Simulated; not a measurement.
## Lattice dynamics of BaCeO3 (Pm-3m)

How does BaCeO3 (Pm-3m) vibrate, and is this structure a minimum?

Program: an electronic-structure code. Level of theory: DFT PBEsol+U, scalar-relativistic, plane waves, PAW. Results are calculated unless marked as measured.

The database entry behind the starting cell is an old determination (1934), so it need not match the best structure at ambient conditions.

### 1. Starting point

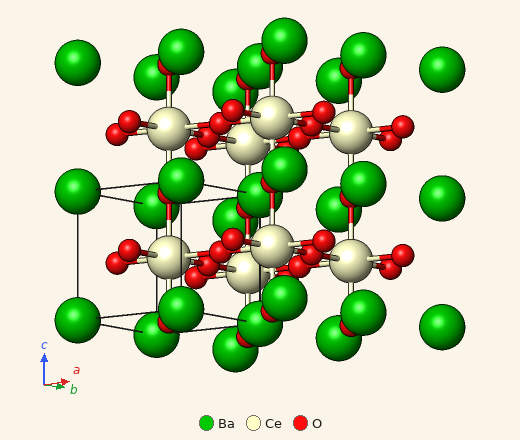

The starting structure, seen from a free direction (barium green, cerium light yellow, oxygen red). 2×2×2 cells are drawn. Some periodic images of atoms are drawn too.

### 2. Relaxation

The cell and atoms are relaxed, since residual forces and stress would shift the frequencies.

The input, input.yaml:

```yaml
crystal:
  lattice:
    - [4.377, 0.0, 0.0]
    - [0.0, 4.377, 0.0]
    - [0.0, 0.0, 4.377]
  atoms:
    - { symbol: Ba, position: [0.0, 0.0, 0.0] }
    - { symbol: Ce, position: [0.5, 0.5, 0.5] }
    - { symbol: O, position: [0.5, 0.5, 0.0] }
    - { symbol: O, position: [0.0, 0.5, 0.5] }
    - { symbol: O, position: [0.5, 0.0, 0.5] }
kpoints:
  mp_grid: { grid: [4, 4, 4] }
hamiltonian:
  xc: pbesol
  hubbard: { sites: [{ species: Ce, l: f, u_eff: 5.0 }] }
scf:
  occupations: { method: gaussian, width: 0.02 }
output:
  forces: true
  stress: true
  eigenvalues: true
relax:
  adjacent_minimum: "off"
  f_tol: 0.005
  max_steps: 80
  cell: { stress_tol: 0.05 }
```

The run is started by

```bash
$ dft run input.yaml --threads 8 --pin off --max-ram 14336MiB --backend cpu --events-out ev --progress --plain --runs-dir out
```

Numbers of over 12 decimals in the logs are rounded to 6 here.

Log:

```text
Ba: projections on atomic orbitals take those of the free atom [Kr 4d10] 5s2 5p6 6s2, of charge +0.00 (hamiltonian.pseudopotentials.projection_atoms); the dataset's partial waves leave at most 9.7e-6 of an orbital's norm unspanned inside its sphere
Ce: projections on atomic orbitals take those of the free atom [Kr 4d10] 4f1 5s2 5p6 5d1 6s2, of charge +0.00 (hamiltonian.pseudopotentials.projection_atoms); the dataset's partial waves leave at most 1.4e-5 of an orbital's norm unspanned inside its sphere
O: projections on atomic orbitals take those of the free atom [He] 2s2 2p4, of charge +0.00 (hamiltonian.pseudopotentials.projection_atoms); the dataset's partial waves leave at most 1.9e-8 of an orbital's norm unspanned inside its sphere
band count auto-derived: 30, from the close of a first SCF at 25 (N_el = 40.0; filled up to band 20; 25 by the electrons, moments and atoms)
Engine: dft, x86_64-unknown-linux-gnu
Pseudopotentials: kind: paw
Pseudopotential: Ba, paw, valence charge 10, recommended cutoff 420 eV (normal), Ba.paw
Pseudopotential: Ce, paw, valence charge 12, recommended cutoff 420 eV (normal), Ce.paw
Pseudopotential: O, paw, valence charge 6, recommended cutoff 420 eV (normal), O.paw
Functional definition: PBEsol
  exchange = pbesol_x
  correlation = pbesol_c
Crystal: 5 atoms, lattice volume = 83.855 Å³
Basis set: ecut = 420 eV, 1647 PW (Γ), exchange–correlation on 60×60×60 points (8 copies of the dense FFT grid, shifted against one another)
Bands: 25, of which v1, the nominal top of the filled ones, is band 20 counted from 1 (19 counted from 0)
Symmetry: 48 space group operations
Space group: Pm-3m (ITA 221), of the structure as read, at distance tolerance 4.4e-5 Å
k-points: 10 of 64
Non-local potential: Ba, projectors of the file, l = 0: 3, l = 1: 2, l = 2: 2, l = 3: 2
Non-local potential: Ce, projectors of the file, l = 0: 3, l = 1: 2, l = 2: 2, l = 3: 3
Non-local potential: O, projectors of the file, l = 0: 2, l = 1: 2, l = 2: 1
PAW form: soft (Blöchl's): semilocal exchange-correlation on the pseudo side does not see the compensation charge
PAW frozen core: Ba, regenerated for the run's functional, and the local potential with it (the file was generated under x = pbe(κ = 0.804, μ = 0.219515), c = pbe(β = 0.066725))
PAW frozen core: Ce, regenerated for the run's functional, and the local potential with it (the file was generated under x = pbe(κ = 0.804, μ = 0.219515), c = pbe(β = 0.066725))
PAW frozen core: O, regenerated for the run's functional, and the local potential with it (the file was generated under x = pbe(κ = 0.804, μ = 0.219515), c = pbe(β = 0.066725))
PAW one-centre angular grid: Ba, 194 points (default); XC on 64 Gauss nodes
PAW one-centre angular grid: Ce, 590 points (default); XC on 64 Gauss nodes
PAW one-centre angular grid: O, 110 points (default); XC on 64 Gauss nodes
Initial density: superposition of atomic densities (chi_scale 0.1, normalization cell, long waves kept (reshape's long-wave potential 0.00 eV rms))
Initial wavefunctions: pseudopotential atomic-orbital guess
Functional: x = pbesol(κ = 0.804, μ = 0.123457), c = pbesol(β = 0.046)
SCF iter   1: F=—  HF=-14039.570955 eV  |F-HF|=—  |Δ(HF+E_count)|=         —  Δρ=1.45e-1  dr2=8.48e0  ethr=3.10e-3  ⟨swp⟩=11.9  Hψ=1704  notcnv=0
preconditioner: auto → Resta (q_TF=auto, 2.412 Å⁻¹)  ε∞=4.3  [insulator: Δε(μ)=2.882 eV  Ē_g=13.374 eV  σ=0.020 eV  W_gap=1.00  n_scr=18 (ndim 8)  ℏωp=24.3 eV  f_vac=0.001  D(μ)=0.00/eV (n_scr^D=0)  ε∞_Penn≈4.3]
SCF iter   2: F=—  HF=-14036.317690 eV  |F-HF|=—  |Δ(HF+E_count)|=    3.25e0  Δρ=6.41e-2  dr2=1.15e0  ethr=3.10e-3  ⟨swp⟩=10.4  Hψ=1242  notcnv=0  defer=13
SCF iter   3: F=—  HF=-14036.008377 eV  |F-HF|=—  |Δ(HF+E_count)|=   3.09e-1  Δρ=1.78e-2  dr2=1.92e-1  ethr=2.88e-3  ⟨swp⟩=6.9  Hψ=838  notcnv=0  defer=13
SCF iter   4: F=—  HF=-14036.002782 eV  |F-HF|=—  |Δ(HF+E_count)|=   5.59e-3  Δρ=9.50e-3  dr2=5.71e-2  ethr=4.79e-4  ⟨swp⟩=5.6  Hψ=620  notcnv=0  defer=11
SCF iter   5: F=—  HF=-14036.012173 eV  |F-HF|=—  |Δ(HF+E_count)|=   9.39e-3  Δρ=7.43e-3  dr2=4.58e-2  ethr=1.43e-4  ⟨swp⟩=6.5  Hψ=721  notcnv=0  defer=15
SCF iter   6: F=—  HF=-14036.003504 eV  |F-HF|=—  |Δ(HF+E_count)|=   8.67e-3  Δρ=1.03e-3  dr2=1.44e-3  ethr=1.15e-4  ⟨swp⟩=7.6  Hψ=758  notcnv=0  defer=8
SCF iter   7: F=—  HF=-14036.004069 eV  |F-HF|=—  |Δ(HF+E_count)|=   5.65e-4  Δρ=1.77e-3  dr2=3.10e-3  ethr=3.60e-6  ⟨swp⟩=5.5  Hψ=590  notcnv=0  defer=7
SCF iter   8: F=—  HF=-14036.003849 eV  |F-HF|=—  |Δ(HF+E_count)|=   2.20e-4  Δρ=1.26e-3  dr2=1.51e-3  ethr=3.60e-6  ⟨swp⟩=2.2  Hψ=310  notcnv=0  defer=6
SCF iter   9: F=—  HF=-14036.003588 eV  |F-HF|=—  |Δ(HF+E_count)|=   2.61e-4  Δρ=2.49e-4  dr2=6.30e-5  ethr=3.60e-6  ⟨swp⟩=4.7  Hψ=500  notcnv=0  defer=7
SCF iter  10: F=—  HF=-14036.003582 eV  |F-HF|=—  |Δ(HF+E_count)|=   6.03e-6  Δρ=2.79e-5  dr2=8.98e-7  ethr=1.57e-7  ⟨swp⟩=2.6  Hψ=414  notcnv=0  defer=7
SCF iter  11: F=-14036.003582 eV  HF=-14036.003582 eV  |F-HF|=2.34e-8  |Δ(HF+E_count)|=   1.31e-7  Δρ=4.65e-6  dr2=2.56e-8  ethr=2.50e-10  ⟨swp⟩=12.1  Hψ=2137  notcnv=0
SCF 1, on 25 bands, converged in 11 iterations: F = -14036.003582 eV; the run's SCF on all bands comes behind
  greatest PAW one-centre occupation: 0.993 electrons in one spin orbital (limit 2), on the Ce atom at site 1 (counted from 0), in its partial waves of l = 0
Bands: 30, of which v1, the nominal top of the filled ones, is band 20 counted from 1 (19 counted from 0)
Initial density: handed on by an earlier stage of this run
iter 1 solved again at ethr=6.21e-7 eV; its pass at ethr=3.10e-3 eV (dr2=2.48e-4 eV) is discarded
SCF iter   1: F=—  HF=-14036.003578 eV  |F-HF|=—  |Δ(HF+E_count)|=         —  Δρ=4.44e-6  dr2=2.38e-8  ethr=6.21e-7  ⟨swp⟩=3.0  Hψ=2442  notcnv=0
eigensolver tolerance schedule: the retry pair's looser diagonalisation over-reported the residual by 10429.71 of it (diagonalisation noise at an unbounded share of the residual, at the tolerance the schedule requests for it); recorded, not acted on — ethr = c·dr2/N_el stays at c = 1.0e-1
preconditioner: auto → Resta (q_TF=auto, 2.412 Å⁻¹)  ε∞=5.0  [insulator: Δε(μ)=2.945 eV  Ē_g=12.100 eV  σ=0.020 eV  W_gap=1.00  n_scr=18 (ndim 8)  ℏωp=24.3 eV  f_vac=0.002  D(μ)=0.00/eV (n_scr^D=0)  ε∞_Penn≈5.0]
SCF iter   2: F=—  HF=-14036.003582 eV  |F-HF|=—  |Δ(HF+E_count)|=   4.24e-6  Δρ=2.69e-6  dr2=5.64e-9  ethr=5.95e-11  ⟨swp⟩=7.6  Hψ=1542  notcnv=0
SCF iter   3: F=-14036.003582 eV  HF=-14036.003582 eV  |F-HF|=3.58e-10  |Δ(HF+E_count)|=  8.93e-10  Δρ=6.98e-7  dr2=6.37e-10  ethr=1.41e-11  ⟨swp⟩=2.0  Hψ=858  notcnv=0
[...]
Crystal: 5 atoms, lattice volume = 86.789 Å³
iter 1 solved again at ethr=1.06e-5 eV; its pass at ethr=3.10e-3 eV (dr2=4.25e-3 eV) is discarded
SCF iter   1: F=—  HF=-14036.035573 eV  |F-HF|=—  |Δ(HF+E_count)|=         —  Δρ=2.81e-3  dr2=4.25e-3  ethr=1.06e-5  ⟨swp⟩=1.6  Hψ=1710  notcnv=0
preconditioner: auto → Resta (q_TF=auto, 2.398 Å⁻¹)  ε∞=5.0  [insulator: Δε(μ)=2.920 eV  Ē_g=11.917 eV  σ=0.020 eV  W_gap=1.00  n_scr=18 (ndim 8)  ℏωp=23.9 eV  f_vac=0.002  D(μ)=0.00/eV (n_scr^D=0)  ε∞_Penn≈5.0]
SCF iter   2: F=—  HF=-14036.034979 eV  |F-HF|=—  |Δ(HF+E_count)|=   5.94e-4  Δρ=1.39e-3  dr2=2.36e-3  ethr=1.06e-5  ⟨swp⟩=2.4  Hψ=556  notcnv=0
SCF iter   3: F=—  HF=-14036.034655 eV  |F-HF|=—  |Δ(HF+E_count)|=   3.24e-4  Δρ=6.84e-4  dr2=3.14e-4  ethr=5.90e-6  ⟨swp⟩=2.0  Hψ=483  notcnv=0
SCF iter   4: F=—  HF=-14036.034614 eV  |F-HF|=—  |Δ(HF+E_count)|=   4.07e-5  Δρ=1.04e-4  dr2=1.69e-5  ethr=7.86e-7  ⟨swp⟩=2.1  Hψ=546  notcnv=0
SCF iter   5: F=—  HF=-14036.034617 eV  |F-HF|=—  |Δ(HF+E_count)|=   2.58e-6  Δρ=5.61e-5  dr2=1.77e-6  ethr=4.22e-8  ⟨swp⟩=2.4  Hψ=517  notcnv=0
SCF iter   6: F=—  HF=-14036.034617 eV  |F-HF|=—  |Δ(HF+E_count)|=   5.89e-8  Δρ=2.60e-5  dr2=5.50e-7  ethr=1.25e-9  ⟨swp⟩=7.5  Hψ=1565  notcnv=0
SCF iter   7: F=-14036.034617 eV  HF=-14036.034617 eV  |F-HF|=4.07e-9  |Δ(HF+E_count)|=   5.41e-8  Δρ=3.28e-6  dr2=6.91e-9  ethr=1.25e-9  ⟨swp⟩=5.9  Hψ=1325  notcnv=0
SCF 4 converged in 7 iterations: F = -14036.034617 eV  dr2 = 6.91e-9
relax step   3: F+E_penalty+E_count = -14036.03461702 eV  Δ(F+E_penalty+E_count) = -3.349e-2 eV  max|allowed force component| = 3.681e-29 eV/Å  Δτ_max = 0.0000 Å  P = -0.170 GPa  Ω = 86.789 Å³  energy of the carried Pulay correction = -8.848e-3 eV  (7 SCF iters, dr2 threshold 5.00e-7 eV, accepted)
[...]
relax step   4: F+E_penalty+E_count = -14036.03500333 eV  Δ(F+E_penalty+E_count) = -3.863e-4 eV  max|allowed force component| = 5.082e-30 eV/Å  Δτ_max = 0.0000 Å  P = -0.002 GPa  Ω = 86.679 Å³  energy of the carried Pulay correction = -8.521e-3 eV  (4 SCF iters, dr2 threshold 7.20e-8 eV, accepted)
[...]
relax step   5: F+E_penalty+E_count = -14036.04583052 eV  Δ(F+E_penalty+E_count) = -1.083e-2 eV  max|allowed force component| = 2.142e-29 eV/Å  Δτ_max = 0.0000 Å  P = +0.186 GPa  Ω = 86.679 Å³  stress off target by 1.86e-1 GPa  SCF on the basis re-selected at this cell (its energy is not comparable with the rows above)  (7 SCF iters)
[...]
relax step   6: F+E_penalty+E_count = -14036.04555014 eV  Δ(F+E_penalty+E_count) = +2.804e-4 eV  max|allowed force component| = 1.040e-29 eV/Å  Δτ_max = 0.0000 Å  P = +0.006 GPa  Ω = 86.801 Å³  energy of the carried Pulay correction = -3.534e-4 eV  (4 SCF iters, dr2 threshold 8.62e-8 eV, accepted)
iter 1 solved again at ethr=6.55e-7 eV; its pass at ethr=3.10e-3 eV (dr2=2.62e-4 eV) is discarded
SCF iter   1: F=—  HF=-14036.045554 eV  |F-HF|=—  |Δ(HF+E_count)|=         —  Δρ=5.55e-6  dr2=5.08e-8  ethr=6.55e-7  ⟨swp⟩=3.0  Hψ=2484  notcnv=0
eigensolver tolerance schedule: the retry pair's looser diagonalisation over-reported the residual by 5156.83 of it (diagonalisation noise at an unbounded share of the residual, at the tolerance the schedule requests for it); recorded, not acted on — ethr = c·dr2/N_el stays at c = 1.0e-1
preconditioner: auto → Resta (q_TF=auto, 2.398 Å⁻¹)  ε∞=5.0  [insulator: Δε(μ)=2.881 eV  Ē_g=11.894 eV  σ=0.020 eV  W_gap=1.00  n_scr=18 (ndim 8)  ℏωp=23.9 eV  f_vac=0.003  D(μ)=0.00/eV (n_scr^D=0)  ε∞_Penn≈5.0]
SCF iter   2: F=—  HF=-14036.045550 eV  |F-HF|=—  |Δ(HF+E_count)|=   3.80e-6  Δρ=3.68e-6  dr2=2.14e-8  ethr=1.27e-10  ⟨swp⟩=2.9  Hψ=563  notcnv=0
SCF iter   3: F=—  HF=-14036.045550 eV  |F-HF|=—  |Δ(HF+E_count)|=   5.30e-9  Δρ=1.82e-6  dr2=3.02e-9  ethr=5.35e-11  ⟨swp⟩=2.0  Hψ=403  notcnv=0
SCF iter   4: F=—  HF=-14036.045550 eV  |F-HF|=—  |Δ(HF+E_count)|=  1.27e-11  Δρ=1.07e-6  dr2=1.09e-9  ethr=7.56e-12  ⟨swp⟩=2.0  Hψ=457  notcnv=0
SCF iter   5: F=—  HF=-14036.045550 eV  |F-HF|=—  |Δ(HF+E_count)|=  7.46e-11  Δρ=3.44e-7  dr2=1.12e-10  ethr=2.72e-12  ⟨swp⟩=2.2  Hψ=396  notcnv=0
SCF iter   6: F=-14036.045550 eV  HF=-14036.045550 eV  |F-HF|=9.09e-12  |Δ(HF+E_count)|=  3.64e-11  Δρ=6.83e-8  dr2=3.97e-12  ethr=1.00e-12  ⟨swp⟩=5.0  Hψ=972  notcnv=0
SCF 8 converged in 6 iterations: F = -14036.045550 eV  dr2 = 3.97e-12
relax step   7: F+E_penalty+E_count = -14036.04555016 eV  Δ(F+E_penalty+E_count) = -1.209e-8 eV  max|allowed force component| = 6.824e-30 eV/Å  Δτ_max = 0.0000 Å  P = +0.008 GPa  Ω = 86.801 Å³  stress off target by 7.76e-3 GPa  SCF on the basis re-selected at this cell (its energy is not comparable with the rows above)  (6 SCF iters)
basis re-selected at this cell: Δ(F+E_penalty+E_count) = -1.209e-8 eV, ΔP = +0.002 GPa vs the last step (what re-selecting the basis moved, of the pressure what is left beyond the Pulay correction that the steps carried, after the strain that the cell walked since its last selection, with what the two solves' SCF thresholds leave and, on support functions, any second-order correction that the steps lacked; it is no m [...]
SCF converged after 6 iterations
Free energy (F): -14036.045550 eV
Harris-Foulkes:  -14036.045550 eV  (|F-HF|=9.09e-12)
Internal energy: -14036.045550 eV  (E = F + TS)
E sigma→0 (E₀):  -14036.045550 eV
Fermi energy:    10.591505 eV
--- Per-component energies (eV) ---
  E_band       = -38.022884
  E_kinetic    = 1088.247782
  E_local      = -1745.708578  (includes V_loc(G=0)·N_el)
  E_nonlocal   = 128.598580
  E_hartree    = 633.582098
  E_xc         = -620.145644
  E_vxc        = -679.637454  (∫ρ·V_xc dr)
  E_hubbard    = 1.778013  (on-site DFT+U / exact-exchange correction)
  E_vhub       = 1.609670  (the Hubbard potential's part of the band-sum identity)
  E_paw        = -10972.891354  (= ΣΔE_a)
  E_vpaw       = -98.304317  (= ΣTr[D̂ρ^β])
  E_aug_tail   = 0.007236  (compensation charges beyond the density's cutoff)
  E_ewald      = -2549.997275
  E_core_change = 0.483592  (= ΣΔE_core)
  E_smearing   = -0.000000  (= −TS)
  E_closure    = 0.000000  (closes the sum)
  Σ components = -14036.045550   (vs F -14036.045550, Δ=0.00e0)
--- Forces (eV/Å), atoms counted from 1 ---
  atom   1  Ba    -0.00000000    -0.00000000     0.00000000
  atom   2  Ce     0.00000000    -0.00000000     0.00000000
  atom   3  O     -0.00000000     0.00000000     0.00000000
  atom   4  O      0.00000000    -0.00000000    -0.00000000
  atom   5  O      0.00000000    -0.00000000    -0.00000000
  max |Σ_I F_I| component: 7.95e-30 eV/Å
--- Stress (GPa, compression-positive) ---
        0.007756       0.000000      -0.000000
        0.000000       0.007756      -0.000000
       -0.000000      -0.000000       0.007756
  P = ⅓ Tr σ = 0.0078 GPa (0.078 kbar)
--- Band table (eV; the first three rows and the last of 10) ---
  k-point 0: bands = [... 16 lower, 7.9391, 9.1509, 9.1509, 9.1509, 12.4743, 12.6913, 12.6913, 12.6913, ... 6 higher]
  k-point 1: bands = [... 16 lower, 7.7415, 7.8888, 9.1007, 9.1007, 12.4415, 12.5158, 12.5158, 12.5674, ... 6 higher]
  k-point 2: bands = [... 16 lower, 7.5316, 7.5316, 9.0668, 9.0668, 12.3682, 12.4235, 12.4761, 12.4761, ... 6 higher]
  k-point 9: bands = [... 16 lower, 7.1296, 8.7916, 8.7916, 8.7916, 12.0321, 12.0321, 12.0321, 12.3858, ... 6 higher]
Occupation matrices written to <dir>
--- Relaxed structure (5 steps of the walk, 5 accepted, 2 SCFs on fresh bases) ---
  F+E_penalty+E_count = -14036.04555016 eV   max|allowed force component| = 6.824e-30 eV/Å   (the final SCF, on the basis selected at the relaxed cell)
  cell:  # Å, volume = 86.8009 Å³
    - [4.427666, 0, 0]
    - [0, 4.427666, 0.0]
    - [0, 0, 4.427666]
  atoms:
    - { symbol: Ba, position: [0, 0, 0] }
    - { symbol: Ce, position: [0.5, 0.5, 0.5] }
    - { symbol: O, position: [0.5, 0.5, 0] }
    - { symbol: O, position: [0, 0.5, 0.5] }
    - { symbol: O, position: [0.5, 0, 0.5] }
```

The job ended after 5 s (8 threads of AMD EPYC 7R43, shared host; peak memory 0.52 GiB; 26 s of CPU time).

Step by step:

```
step  energy less that of the first step (eV)  largest force component (eV/Å)  pressure (GPa)  volume (Å³)
   1                                   0.0000                          0.0000            4.66        83.86
   2                                   0.0025                          0.0000           -3.46        89.10
   3                                  -0.0310                          0.0000           -0.17        86.79
   4                                  -0.0314                          0.0000            0.00        86.68
  5*                                  -0.0422                          0.0000            0.19        86.68
   6                                  -0.0420                          0.0000            0.01        86.80
  7*                                  -0.0420                          0.0000            0.01        86.80
```

Relaxation steps marked * repeat the geometry before them on a plane-wave basis chosen anew for their cell, so energy and pressure can jump there.

Forces are held to the 48 operations that the run works with; a distortion that breaks them can't arise in this run.

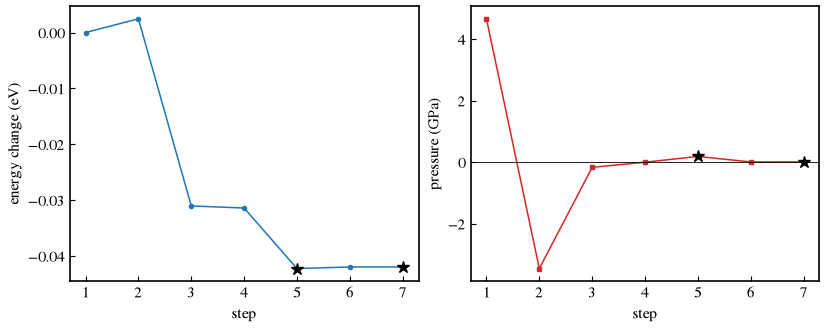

Energy and pressure along the relaxation. Stars mark steps on a basis chosen anew.

```
conventional cell, symmetrised  before  after  change
                         a (Å)   4.377  4.428  +1.2 %
                         b (Å)   4.377  4.428  +1.2 %
                         c (Å)   4.377  4.428  +1.2 %
              volume (Å³/atom)   16.77  17.36  +3.5 %
```

Final coordinates:

```xyz
5
Lattice="4.4277 0.0000 0.0000 0.0000 4.4277 0.0000 0.0000 0.0000 4.4277" Properties=species:S:1:pos:R:3 pbc="T T T"
Ba    0.0000    0.0000    0.0000
Ce    2.2138    2.2138    2.2138
O     2.2138    2.2138    0.0000
O     0.0000    2.2138    2.2138
O     2.2138    0.0000    2.2138
```

A gap read on the k-mesh alone can miss the band edges.

Numbers from this step:

| Item | Value |
| --- | --- |
| pressure | 0.007756 GPa |
| gap on the k-mesh | 2.881 eV |
| volume per atom | 17.36 Å³ |
| direct gap on mesh | 3.142 eV |

In this step the volume went from 16.77 to 17.36 Å³/atom.

### 3. Relaxing to small forces for the phonons

Phonons need a cell at rest on their own settings, so the relaxation is repeated with tight tolerances on forces and stress, using the mesh and the filling of the phonon run that follows.

input.yaml, the sections that differ from step 2:

```yaml
crystal:
  lattice:
    - [4.4276656135, 0.0, 0.0]
    - [0.0, 4.4276656135, 0.0]
    - [0.0, 0.0, 4.4276656135]
  atoms:
    - { symbol: Ba, position: [0.0, 0.0, 0.0] }
    - { symbol: Ce, position: [0.5, 0.5, 0.5] }
    - { symbol: O, position: [0.5, 0.5, 0.0] }
    - { symbol: O, position: [0.0, 0.5, 0.5] }
    - { symbol: O, position: [0.5, 0.0, 0.5] }
scf:
  occupations: { method: fixed }
relax:
  adjacent_minimum: "off"
  f_tol: 0.001
  max_steps: 60
  cell: { stress_tol: 0.01 }
# kpoints, hamiltonian, output: as in step 2
```

Log:

```text
[...]
Crystal: 5 atoms, lattice volume = 86.801 Å³
Basis set: ecut = 420 eV, 1743 PW (Γ), exchange–correlation on 60×60×60 points (8 copies of the dense FFT grid, shifted against one another)
Bands: 25, of which v1, the nominal top of the filled ones, is band 20 counted from 1 (19 counted from 0)
Symmetry: 48 space group operations
[...]
k-points: 10 of 64
[...]
--- Relaxed structure (1 steps of the walk, 1 accepted, 1 SCFs on fresh bases) ---
[...]
cell:  # Å, volume = 86.8009 Å³
    - [4.4276656135, 0.0, 0.0]
    - [0.0, 4.4276656135, 0.0]
    - [0.0, 0.0, 4.4276656135]
  atoms:
    - { symbol: Ba, position: [0.0, 0.0, 0.0] }
    - { symbol: Ce, position: [0.5, 0.5, 0.5] }
    - { symbol: O, position: [0.5, 0.5, 0.0] }
    - { symbol: O, position: [0.0, 0.5, 0.5] }
    - { symbol: O, position: [0.5, 0.0, 0.5] }
[key lines of the parts left out:]
SCF converged after 6 iterations
Free energy (F): -14036.045550 eV
Fermi energy:    9.150915 eV
P = ⅓ Tr σ = 0.0078 GPa (0.078 kbar)
```

Run time: 1.8 s. Hardware: 8 threads; peak memory 0.56 GiB; 9.3 s of CPU time.

Little changed from the start: no atom moved by 0.005 Å and no cell edge by 0.1 %.

The forces vanish by symmetry and the pressure is 0.008 GPa, within the tolerances set. The cell now holds 17.36 Å³/atom.

[end of part 1 of 3]

[Logs are printed without paths, hosts, clocks, repeated set-up lines and the standing remarks that a program may print on its own settings, such as how far it seeks lower states.]

[Hosts, paths, dates, database ids (printed as entryN), source tags and the programs' standing remarks are cut or masked in the printed files.]
